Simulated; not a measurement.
# Fe: parallel and opposed starts

Does Fe prefer parallel or opposed moments?

Calculated with an electronic-structure code; PBEsol; plane-wave spin-polarised DFT, collinear, PAW, self-consistent single point; PAW set soft_1.

The database entry behind the starting cell differs from later determinations by our own check (an axis about 0.7 % long against later determinations), so it need not match the best structure at ambient conditions.

**1. The starting structure**

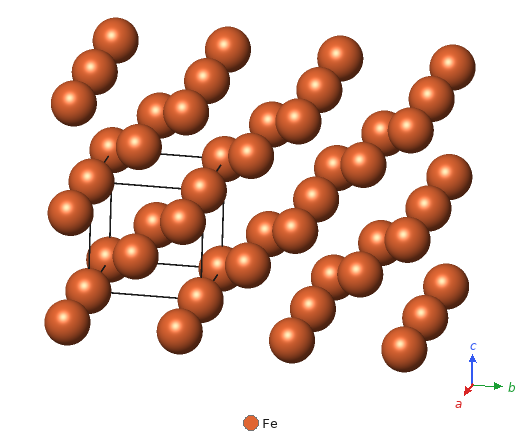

The starting structure, seen slightly off an axis (iron orange). 2×3×2 cells are drawn. This picture shows the conventional cell, with its axes. Some periodic images of atoms are drawn too.

As a file:

```cif
data_structure
_symmetry_space_group_name_H-M 'Im-3m'
_symmetry_Int_Tables_number 229
_cell_length_a 2.8860
_cell_length_b 2.8860
_cell_length_c 2.8860
_cell_angle_alpha 90.000
_cell_angle_beta 90.000
_cell_angle_gamma 90.000
_cell_volume 24.04
loop_
_atom_site_label
_atom_site_type_symbol
_atom_site_symmetry_multiplicity
_atom_site_Wyckoff_symbol
_atom_site_fract_x
_atom_site_fract_y
_atom_site_fract_z
_atom_site_occupancy
Fe1 Fe 2 a 0.00000 0.00000 0.00000 1
```

**2. Run 1 (ferro +)**

The first start has every moment pointing the same way.

Input file input.yaml:

```yaml
crystal:
  lattice:
    - [-1.443, 1.443, 1.443]
    - [1.443, -1.443, 1.443]
    - [1.443, 1.443, -1.443]
  atoms:
    - { symbol: Fe, position: [0.0, 0.0, 0.0], spin: 2.8 }
magnetization:
  spin_polarized: true
kpoints:
  mp_grid: { grid: [20, 20, 20] }
hamiltonian:
  xc: pbesol
  pseudopotentials: { kind: paw, paw: { folder: soft_1 }, xc_functional: pbe }
scf:
  occupations: { method: fermi_dirac, width: 0.1 }
  lower_state_search: "off"
checkpoint:
  write: ground.run
  compress: false
  write_wavefunctions: false
  write_every: 100000
```

On the command line:

```sh
$ dft run input.yaml --threads 4 --pin off --max-ram 8192MiB --backend cpu --events-out ev --progress --plain --runs-dir out
```

Numbers of over 12 decimals in the logs are rounded to 6 here.

What it wrote:

```text
Engine: dft, aarch64-unknown-linux-gnu
Pseudopotentials: kind: paw
Pseudopotential: Fe, paw, valence charge 16, recommended cutoff 420 eV (normal), soft_1/Fe.paw
Functional definition: PBEsol
  exchange = pbesol_x
  correlation = pbesol_c
Crystal: 1 atoms, lattice volume = 12.019 Å³
Basis set: ecut = 420 eV, 225 PW (Γ)
Bands: 14, of which v1, the nominal top of the filled ones, is band 8 counted from 1 (7 counted from 0)
Symmetry: 48 space group operations
Space group: Im-3m (ITA 229), of the structure as read, at distance tolerance 2.3e-5 Å
Magnetic group: BNS 229.140 (UNI 1642), of the structure as read, at distance tolerance 2.3e-5 Å
k-points: 256 of 8000
Non-local potential: Fe, projectors of the file, l = 0: 3, l = 1: 2, l = 2: 3, l = 3: 1
PAW form: soft (Blöchl's): semilocal exchange-correlation on the pseudo side does not see the compensation charge
PAW frozen core: Fe, regenerated for the run's functional, and the local potential with it (the file was generated under x = pbe(κ = 0.804, μ = 0.219515), c = pbe(β = 0.066725))
PAW one-centre angular grid: Fe, 590 points (default); XC on 64 Gauss nodes
Initial density: superposition of atomic densities (chi_scale 0.1, normalization cell)
Starting moments: Σ|m| = 2.8 μB on 1 of 1 site
Initial wavefunctions: pseudopotential atomic-orbital guess
Functional: x = pbesol(κ = 0.804, μ = 0.123457), c = pbesol(β = 0.046)
iter 1 solved again at ethr=2.21e-3 eV; its pass at ethr=3.10e-3 eV (dr2=3.54e-1 eV) is discarded
SCF iter   1: F=—  HF=-4448.683158 eV  |F-HF|=—  |Δ(HF+E_count)|=         —  Δρ=6.06e-2 (↑6.06e-2 ↓3.12e-2)  dr2=3.56e-1  dr2_m=1.33e-1  M=2.368 μB ∫|m|=2.390 μB  β_m=0.30  ethr=2.21e-3  ⟨swp⟩=1.0  Hψ=45024  notcnv=0
preconditioner: auto → none  [metal: Δε(μ)=0.007 eV  Ē_g=14.305 eV  σ=0.100 eV  W_gap=0.02  n_scr=0 (ndim 8)  ℏωp=30.3 eV  f_vac=0.000  D(μ)=1.10/eV (n_scr^D=12)]
SCF iter   2: F=—  HF=-4448.702442 eV  |F-HF|=—  |Δ(HF+E_count)|=   1.93e-2  Δρ=2.30e-2 (↑1.53e-2 ↓2.30e-2)  dr2=7.04e-3  dr2_m=3.69e-2  M=2.412 μB ∫|m|=2.445 μB  β_m=0.30  ethr=2.21e-3  ⟨swp⟩=2.5  Hψ=11905  notcnv=0
SCF iter   3: F=—  HF=-4448.738645 eV  |F-HF|=—  |Δ(HF+E_count)|=   3.62e-2  Δρ=1.72e-2 (↑1.72e-2 ↓1.68e-2)  dr2=6.82e-3  dr2_m=2.82e-2  M=2.369 μB ∫|m|=2.419 μB  β_m=0.30  ethr=4.40e-5  ⟨swp⟩=2.2  Hψ=15918  notcnv=0  defer=72
SCF iter   4: F=—  HF=-4448.760140 eV  |F-HF|=—  |Δ(HF+E_count)|=   2.15e-2  Δρ=1.27e-2 (↑1.11e-2 ↓1.27e-2)  dr2=2.82e-3  dr2_m=1.49e-2  M=2.358 μB ∫|m|=2.420 μB  β_m=0.30  ethr=4.26e-5  ⟨swp⟩=2.0  Hψ=11834  notcnv=0  defer=74
SCF iter   5: F=—  HF=-4448.773842 eV  |F-HF|=—  |Δ(HF+E_count)|=   1.37e-2  Δρ=9.65e-3 (↑9.14e-3 ↓9.65e-3)  dr2=1.20e-4  dr2_m=9.69e-3  M=2.338 μB ∫|m|=2.411 μB  β_m=0.30  ethr=1.77e-5  ⟨swp⟩=1.5  Hψ=7471  notcnv=0  defer=74
SCF iter   6: F=—  HF=-4448.782134 eV  |F-HF|=—  |Δ(HF+E_count)|=   8.29e-3  Δρ=7.51e-3 (↑7.09e-3 ↓7.51e-3)  dr2=1.11e-4  dr2_m=5.84e-3  M=2.326 μB ∫|m|=2.408 μB  β_m=0.30  ethr=7.49e-7  ⟨swp⟩=2.0  Hψ=11220  notcnv=0  defer=74
SCF iter   7: F=—  HF=-4448.786811 eV  |F-HF|=—  |Δ(HF+E_count)|=   4.68e-3  Δρ=5.84e-3 (↑5.84e-3 ↓5.84e-3)  dr2=9.37e-6  dr2_m=3.75e-3  M=2.315 μB ∫|m|=2.403 μB  β_m=0.30  ethr=6.94e-7  ⟨swp⟩=2.1  Hψ=10613  notcnv=0  defer=74
Mixer restart at iter 7: flushing history
spin-set hold released at iteration 7 (site moments contracting): the magnetisation degrees of freedom join the quasi-Newton model from the next iteration; the mixer history was flushed
SCF iter   8: F=—  HF=-4448.789554 eV  |F-HF|=—  |Δ(HF+E_count)|=   2.74e-3  Δρ=4.64e-3 (↑4.52e-3 ↓4.64e-3)  dr2=3.93e-6  dr2_m=2.31e-3  M=2.307 μB ∫|m|=2.401 μB  β_m=0.65  ethr=5.85e-8  ⟨swp⟩=2.0  Hψ=11276  notcnv=0  defer=74
SCF iter   9: F=—  HF=-4448.793490 eV  |F-HF|=—  |Δ(HF+E_count)|=   3.94e-3  Δρ=1.38e-3 (↑1.38e-3 ↓5.19e-4)  dr2=1.23e-4  dr2_m=7.80e-5  M=2.278 μB ∫|m|=2.388 μB  β_m=0.82  ethr=2.45e-8  ⟨swp⟩=3.5  Hψ=15855  notcnv=0  defer=74
SCF iter  10: F=—  HF=-4448.793600 eV  |F-HF|=—  |Δ(HF+E_count)|=   1.10e-4  Δρ=1.18e-3 (↑1.18e-3 ↓1.09e-3)  dr2=4.18e-4  dr2_m=1.28e-6  M=2.278 μB ∫|m|=2.388 μB  β_m=0.64  ethr=2.45e-8  ⟨swp⟩=3.1  Hψ=13751  notcnv=0  defer=74
SCF iter  11: F=—  HF=-4448.793504 eV  |F-HF|=—  |Δ(HF+E_count)|=   9.64e-5  Δρ=3.32e-4 (↑3.32e-4 ↓1.79e-4)  dr2=1.99e-6  dr2_m=7.14e-6  M=2.273 μB ∫|m|=2.385 μB  β_m=0.82  ethr=2.45e-8  ⟨swp⟩=2.5  Hψ=12215  notcnv=0  defer=75
SCF iter  12: F=—  HF=-4448.793507 eV  |F-HF|=—  |Δ(HF+E_count)|=   3.13e-6  Δρ=1.04e-4 (↑1.04e-4 ↓6.63e-5)  dr2=1.69e-7  dr2_m=7.69e-7  M=2.273 μB ∫|m|=2.383 μB  β_m=0.91  ethr=1.24e-8  ⟨swp⟩=2.3  Hψ=9684  notcnv=0  defer=75
iter 13 met the thresholds in force, and the SCF goes on: an eigenvalue changes by 0.52 meV, over its tolerance of 0.50 meV (output.eigenvalues, Limitations)
SCF iter  13: F=-4448.793508 eV  HF=-4448.793508 eV  |F-HF|=8.21e-9  |Δ(HF+E_count)|=   7.57e-7  Δρ=8.03e-6 (↑8.03e-6 ↓4.25e-6)  dr2=8.45e-9  dr2_m=1.60e-9  M=2.272 μB ∫|m|=2.383 μB  β_m=0.96  ethr=6.25e-10  ⟨swp⟩=2.8  Hψ=14182  notcnv=0
SCF iter  14: F=-4448.793508 eV  HF=-4448.793508 eV  |F-HF|=4.46e-11  |Δ(HF+E_count)|=  5.23e-10  Δρ=6.91e-7 (↑6.91e-7 ↓3.33e-7)  dr2=3.72e-11  dr2_m=1.88e-11  M=2.273 μB ∫|m|=2.383 μB  ethr=5.28e-11  ⟨swp⟩=1.0  Hψ=18908  notcnv=0
SCF 1 converged in 14 iterations: F = -4448.793508 eV  dr2 = 3.72e-11
  greatest PAW one-centre occupation: 1.001 electrons in one spin orbital (limit 2), on the Fe atom at site 0 (counted from 0), in its partial waves of l = 1
SCF converged after 14 iterations
an eigenvalue changed by more than its tolerance at an iteration that met the thresholds in force, so the SCF went on 1 time: the last check found none over its tolerance
Magnetization: 2.2725 μB (9.1363 up, 6.8637 down)
Absolute magnetization: 2.3827 μB (∫|ρ↑−ρ↓|, with the PAW one-centre terms)
Spin contamination: 0.0380 ħ² per cell (⟨S²⟩ above its minimum at these occupations)
Per-site moments (μB) at R_I (Å): [(2.316805, 1.030982)]
Free energy (F): -4448.793508 eV
Harris-Foulkes:  -4448.793508 eV  (|F-HF|=4.46e-11)
Internal energy: -4448.760615 eV  (E = F + TS)
E sigma→0 (E₀):  -4448.777061 eV
Entropy (-TS):   -0.032893 eV (-32.893 meV/atom)
Fermi energy:    17.011913 eV
--- Per-component energies (eV) ---
  E_band       = -232.724704
  E_kinetic    = 329.081581
  E_local      = -2181.791849  (includes V_loc(G=0)·N_el)
  E_nonlocal   = 290.899430
  E_hartree    = 896.817922
  E_xc         = -109.371329
  E_vxc        = -141.045853  (∫ρ·V_xc dr)
  E_paw        = -1350.364616  (= ΣΔE_a)
  E_vpaw       = -323.502493  (= ΣTr[D̂ρ^β])
  E_aug_tail   = -0.000994  (compensation charges beyond the density's cutoff)
  E_ewald      = -2324.209962
  E_core_change = 0.179202  (= ΣΔE_core)
  E_smearing   = -0.032893  (= −TS)
  E_closure    = 0.000000  (closes the sum)
  Σ components = -4448.793508   (vs F -4448.793508, Δ=0.00e0)
```

The job ended after 2.5 s (4 threads of Arm Neoverse V1, shared host; peak memory 0.26 GiB).

Reading the cycles: dr2 is the Hartree energy of the density residual (eV), the measure of convergence; HF is the Harris–Foulkes estimate of the energy, which meets the free energy F at convergence.

Site moment by atom:

| atom | site moment (μB) |
| --- | --- |
| Fe1 | 2.32 |

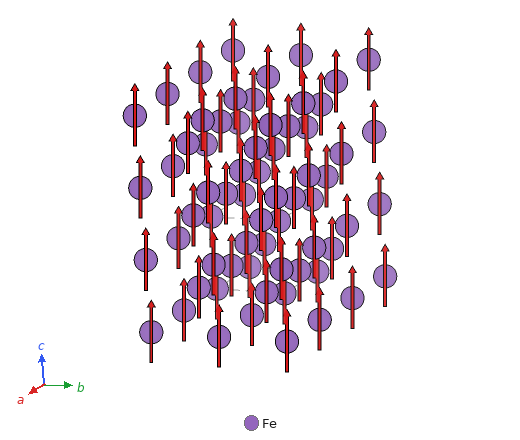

Site moment as arrows, the longest 2.32 μB. Up and down stand for the sign. Arrows give size and sign along the axis of quantisation, drawn up and down the page. 3×2×3 conventional cells are drawn. Some periodic images of atoms are drawn too.

The run ends ferromagnetic, with moments up to 2.32 μB.

**3. Run 2 (antiferro q=(1/2,1/2,1/2) +−)**

Wavevectors q are in fractions of the reciprocal vectors of the first cell as typed.

Now an order with opposed moments, at the same cutoff and smearing.

The cell is doubled to 2 atoms to hold this order.

input.yaml, the sections that differ from step 2:

```yaml
crystal:
  lattice:
    - [-2.886, 2.886, 2.886]
    - [0.0, 0.0, 2.886]
    - [0.0, 2.886, 0.0]
  atoms:
    - { symbol: Fe, position: [0.0, 0.0, 0.0], spin: 2.8 }
    - { symbol: Fe, position: [0.5, 0.0, 0.0], spin: -2.8 }
kpoints:
  mp_grid: { grid: [10, 20, 20] }
# magnetization, hamiltonian, scf, checkpoint: as in step 2
```

What it wrote:

```text
[...]
Crystal: 2 atoms, lattice volume = 24.037 Å³
Basis set: ecut = 420 eV, 461 PW (Γ)
Bands: 23, of which v1, the nominal top of the filled ones, is band 16 counted from 1 (15 counted from 0)
Symmetry: 48 space group operations
[...]
k-points: 146 of 4000
[...]
Starting moments: Σ|m| = 5.6 μB on 2 of 2 sites
Starting magnetic order: antiferromagnet; a translation exchanges its spin sublattices: spin-degenerate at every k-point
[...]
SCF iter  20: F=-8896.733531 eV  HF=-8896.733531 eV  |F-HF|=1.28e-8  |Δ(HF+E_count)|=   1.44e-6  Δρ=1.23e-5 (↑1.23e-5 ↓1.23e-5)  dr2=1.25e-8  dr2_m=2.52e-8  M=0.000 μB ∫|m|=3.719 μB  ethr=3.13e-10  ⟨swp⟩=3.0  Hψ=8052  notcnv=0
SCF 1 converged in 20 iterations: F = -8896.733531 eV  dr2 = 1.25e-8
[...]
SCF converged after 20 iterations
Magnetization: 0.0000 μB (16.0000 up, 16.0000 down)
Absolute magnetization: 3.7190 μB (∫|ρ↑−ρ↓|, with the PAW one-centre terms)
[...]
Per-site moments (μB) at R_I (Å): [(1.792761, 1.030982), (-1.792761, 1.030982)]
Free energy (F): -8896.733531 eV
[...]
Internal energy: -8896.549605 eV  (E = F + TS)
E sigma→0 (E₀):  -8896.641568 eV
Entropy (-TS):   -0.183926 eV (-91.963 meV/atom)
Fermi energy:    17.326977 eV
[...]
```

The job ended after 2.9 s (4 threads; peak memory 0.34 GiB; 11 s of CPU time).

Site moment by atom:

| atom | site moment (μB) |
| --- | --- |
| Fe1 | 1.79 |
| Fe2 | -1.79 |

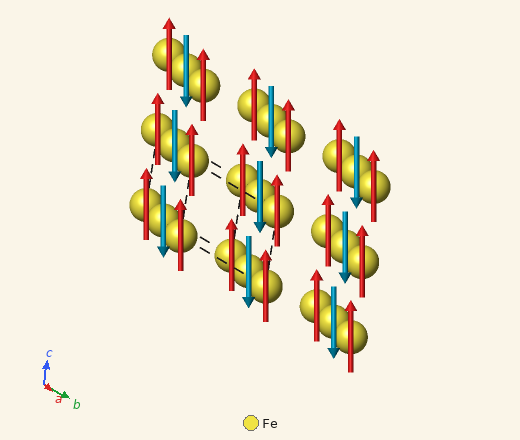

Site moment as arrows, the longest 1.79 μB. Up and down stand for the sign. Arrows give size and sign along the axis of quantisation, drawn up and down the page. The two directions have two colours. 1×2×2 cells are drawn. Some periodic images of atoms are drawn too.

The run ends antiferromagnetic, with moments up to 1.79 μB, 427 meV an atom above the first run in free energy.

**4. Run 3 (antiferro q=(0,0,1/2) +−)**

A self-consistent run from these starting moments shows which magnetic state they lead to.

The cell is doubled to 2 atoms to hold this order.

This run holds the same structure in another cell (a 4.999 → 2.499 Å, b 2.886 → 2.499 Å, c 2.886 → 4.999 Å, α 90.0 → 109.5°, β 54.7 → 109.5°, γ 54.7 → 109.5°).

input.yaml, the sections that differ from step 3:

```yaml
crystal:
  lattice:
    - [-1.443, 1.443, 1.443]
    - [1.443, -1.443, 1.443]
    - [2.886, 2.886, -2.886]
  atoms:
    - { symbol: Fe, position: [0.0, 0.0, 0.0], spin: 2.8 }
    - { symbol: Fe, position: [0.0, 0.0, 0.5], spin: -2.8 }
kpoints:
  mp_grid: { grid: [20, 20, 10] }
# magnetization, hamiltonian, scf, checkpoint: as in step 3
```

What it wrote:

```text
[...]
Crystal: 2 atoms, lattice volume = 24.037 Å³
Basis set: ecut = 420 eV, 459 PW (Γ)
Bands: 23, of which v1, the nominal top of the filled ones, is band 16 counted from 1 (15 counted from 0)
Symmetry: 8 space group operations
[...]
k-points: 616 of 4000
[...]
Starting moments: Σ|m| = 5.6 μB on 2 of 2 sites
[...]
SCF iter  17: F=-8897.170668 eV  HF=-8897.170668 eV  |F-HF|=1.18e-9  |Δ(HF+E_count)|=   1.42e-7  Δρ=3.82e-6 (↑3.82e-6 ↓3.82e-6)  dr2=3.70e-9  dr2_m=1.87e-9  M=0.000 μB ∫|m|=4.340 μB  ethr=3.13e-10  ⟨swp⟩=1.0  Hψ=42143  notcnv=0
SCF 1 converged in 17 iterations: F = -8897.170668 eV  dr2 = 3.70e-9
[...]
SCF converged after 17 iterations
Magnetization: 0.0000 μB (16.0000 up, 16.0000 down)
Absolute magnetization: 4.3398 μB (∫|ρ↑−ρ↓|, with the PAW one-centre terms)
[...]
Per-site moments (μB) at R_I (Å): [(2.102266, 1.030982), (-2.102266, 1.030982)]
Free energy (F): -8897.170668 eV
[...]
Internal energy: -8897.064479 eV  (E = F + TS)
E sigma→0 (E₀):  -8897.117573 eV
Entropy (-TS):   -0.106189 eV (-53.095 meV/atom)
Fermi energy:    17.331090 eV
[...]
```

The job ended after 8.8 s (4 threads; peak memory 0.59 GiB; 34 s of CPU time).

Site moment by atom:

```
atom  site moment (μB)
 Fe1              2.10
 Fe2             -2.10
```

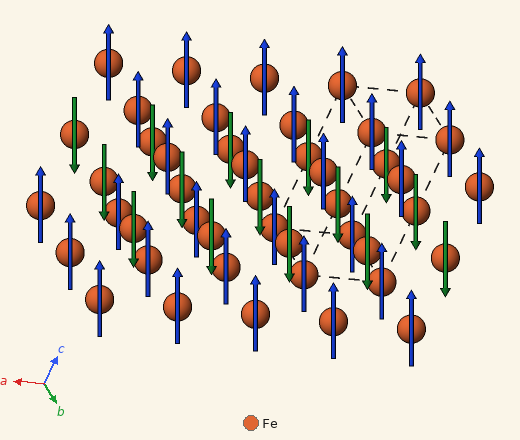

Site moment as arrows, the longest 2.10 μB. Up and down stand for the sign. Arrows give size and sign along the axis of quantisation, drawn up and down the page. The two directions have two colours. 4×2×1 cells are drawn. Some periodic images of atoms are drawn too.

The run ends antiferromagnetic, with moments up to 2.10 μB, 208 meV an atom above the first run in free energy.

**5. Ranking**

Lowest of the starts tried; no proof of the ground state. Ranking, by row:

```
                 typed order        final state  order kept  energy over the lowest (meV an atom)  energy (meV a magnetic atom)  largest moment (μB)  net moment (μB a cell)  atoms
                     ferro +      ferromagnetic         yes                                     0                             0                2.317                   2.273      1
    antiferro q=(0,0,1/2) +-  antiferromagnetic         yes                                 208.2                         208.2                2.102                       0      2
antiferro q=(1/2,1/2,1/2) +-  antiferromagnetic         yes                                 426.7                         426.7                1.793                       0      2
```

**6. Against a Heisenberg model**

Couplings from a run on the lowest state (constrained moments), the nearest shells, then any above a tenth of the largest J:

```
 pair  distance (Å)  mean J (meV)  range within the shell (meV)
Fe–Fe          2.50          9.23                             0
Fe–Fe          2.89          12.8                             0
Fe–Fe          4.08        -0.329                             0
Fe–Fe          4.79         -2.11                             0
Fe–Fe          5.00         0.698                             0
Fe–Fe          5.77         0.103                             0
Fe–Fe          6.29       -0.0762                             0
Fe–Fe          6.45         0.109                             0
Fe–Fe          7.50         0.694                           1.5
```

With E = −Σ J e·e over ordered pairs, summed pair by pair out to 10.31 Å, the orders cost (meV a magnetic atom):

```
                 typed order  self-consistent  from the couplings
                     ferro +              0.0                 0.0
    antiferro q=(0,0,1/2) +-            208.2               142.4
antiferro q=(1/2,1/2,1/2) +-            426.7                92.4
```

**7. Outcome**

```
lowest state found                : ferromagnetic (typed ferro +)
largest site moment in that state : 2.32 μB
net moment a cell in that state   : 2.27 μB
next state                        : antiferromagnetic, 208 meV a magnetic atom higher
```

Of the runs that finished, the ferromagnetic state from the start «ferro +» lies lowest, with moments up to 2.32 μB, 208 meV a magnetic atom below the next, an antiferromagnetic state. The couplings rank the orders otherwise than the self-consistent runs; why was not tested.

To bear in mind: Only free energies at a smearing of 0.1 eV are compared; with states at the Fermi level the differences shift at zero width. Only 3 distinct end states were reached, which is no proof of the ground state: further patterns and wavevectors are not in the ranking. The cell is a database entry; whether it is the phase that this substance takes at low temperature was not checked, so the results belong to this structure alone. The program's own search for lower states was off in the run that this rests on.

[Logs and program files are shortened in this print: banners, set-up blocks, solver, clock and traceback lines can be left out without a mark of their own.]

[Logs are printed without paths, hosts, clocks, repeated set-up lines and the standing remarks that a program may print on its own settings, such as how far it seeks lower states.]

[Hosts, paths, dates, database ids (printed as entryN), source tags and the programs' standing remarks are cut or masked in the printed files.]

[Where a cell is said to come from a database of computed structures, the database is the Materials Project.]
